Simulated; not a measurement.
# Phonon dispersion of BiSe

BiSe in the cubic space group Fm3̄m; a = 6.061 Å. The plot shows phonons computed with PBEsol by linear response on a 4 × 4 × 4 mesh of wavevectors (a plane-wave cutoff of 420 eV and 12 × 12 × 12 k-points), at the computed lattice constants.

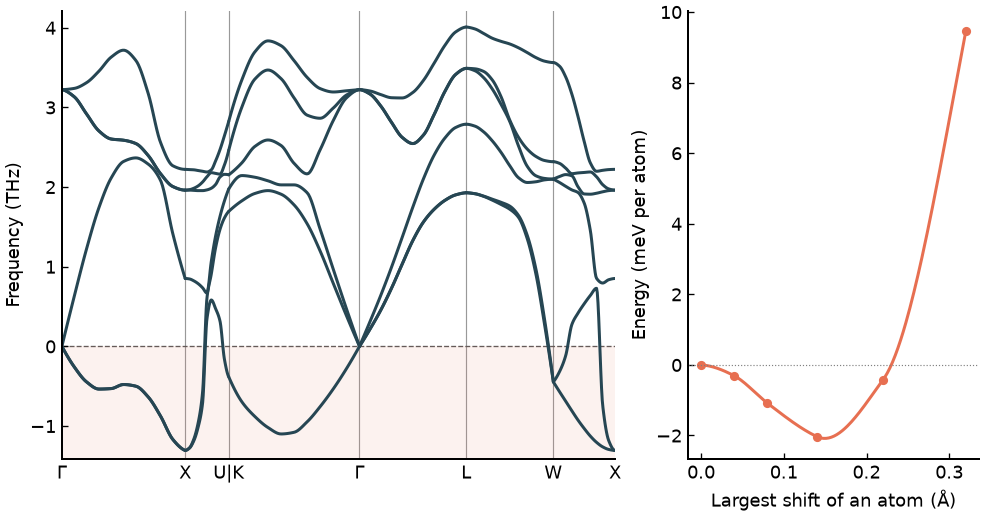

What lies below zero in the plot are imaginary frequencies. Two branches dip below zero; the softest mode has 1.31i THz, at X. In the harmonic approximation the energy therefore falls when the atoms are displaced along that mode, so this structure of BiSe isn't a minimum of the energy with PBEsol. In it Se has 87 % of the kinetic energy. The right-hand panel shows the energy as the atoms are moved along this pattern in the fixed cell: it falls to −2.0 meV per atom at a shift of about 0.14 Å and then rises again, one side of a double well. Interpolated over the whole Brillouin zone, roughly 7 % of the modes are imaginary. Vibrations at finite temperature, which this calculation leaves out, can still hold such a structure together.

Run time: 5.8 min on 4 threads of Arm Neoverse V2, shared host (DFPT phonons, PBEsol, BiSe, 2 atoms, k-mesh 12×12×12, cutoff 420 eV, q-mesh 4×4×4).
